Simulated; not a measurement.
## CH3F: single-point calculation

CH3F, SMILES CF, computed with RKS B3LYP-D4/def2-TZVPP.

The geometry is a minimum found at another level. The geometry comes from this level: PBE0-D4/def2-TZVP.

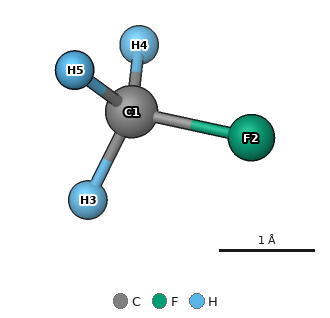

*The structure as given in the input (ball-and-stick view, seen at a tilt; atoms are numbered from 1 in the order of the input).*

Input file:
```yaml
crystal:
  periodic: [false, false, false]
  atoms:
    - {symbol: C, position_ang: [-0.050685, 0.032909, 0.007811]}
    - {symbol: F, position_ang: [1.094087, -0.710455, -0.168621]}
    - {symbol: H, position_ang: [-0.918747, -0.626922, -0.057958]}
    - {symbol: H, position_ang: [-0.104823, 0.795975, -0.771953]}
    - {symbol: H, position_ang: [-0.019843, 0.508483, 0.990721]}
basis:
  gaussian: {orbitals: def2-TZVPP}
hamiltonian: {xc: {name: B3LYP}, dispersion: d4}
```

Hardware: 2 threads of AMD EPYC 7571, 11 GiB of memory available, shared host.

Launch command:
```bash
dft run in.yaml --threads 2 --pin off --events-out ev --progress --plain --max-ram 4352MiB
```

What the program printed:
```
Functional definition: B3LYP
  name "B3LYP"
  cite "Stephens, Devlin, Chabalowski & Frisch, J. Phys. Chem. 98, 11623 (1994) doi:10.1021/j100096a001"
  cite "Becke, Phys. Rev. A 38, 3098 (1988) doi:10.1103/PhysRevA.38.3098"
  cite "Lee, Yang & Parr, Phys. Rev. B 37, 785 (1988) doi:10.1103/PhysRevB.37.785"
  cite "Vosko, Wilk & Nusair, Can. J. Phys. 58, 1200 (1980) doi:10.1139/p80-159"
  parameter a0 = 0.2
  parameter ax = 0.72
  parameter ac = 0.81
  exchange = (1 - a0 - ax)*slater_x + ax*b88_x + a0*exact_x
  correlation = (1 - ac)*vwn_rpa_c + ac*lyp_c
513 factors; their error is unknown
mean field evaluation 1: about -3801.8086 eV, gradient 3.5e1 eV
mean field evaluation 2: about -3801.4358 eV, gradient 3.8e1 eV
mean field evaluation 4: about -3804.3663 eV, gradient 2.0e0 eV
mean field evaluation 8: about -3804.3722 eV, gradient 1.4e-2 eV
mean field -3804.37265039 eV, -139.8081162056 hartree, gradient 8.3e-5 eV, S^2 0.000000; 0 other end points of the search recorded, 0 dependent functions left out
reference -3804.37283001 eV, -139.8081228063 hartree; 9, 9 occupied and 95, 95 virtual orbitals, 513 factors
Total energy: -3804.41856451 eV, -139.8098035183 hartree
```

Key numbers:

| quantity | value |
| --- | --- |
| outcome | converged |
| total energy | −3804.4186 eV |
| mean-field energy | −3804.3728 eV |
| dispersion energy | −0.0457 eV |
| SCF solution under orbital rotations | stable |
| wall time | 1.9 s (CPU time 3.3 s) |
| peak memory | 0.14 GiB |
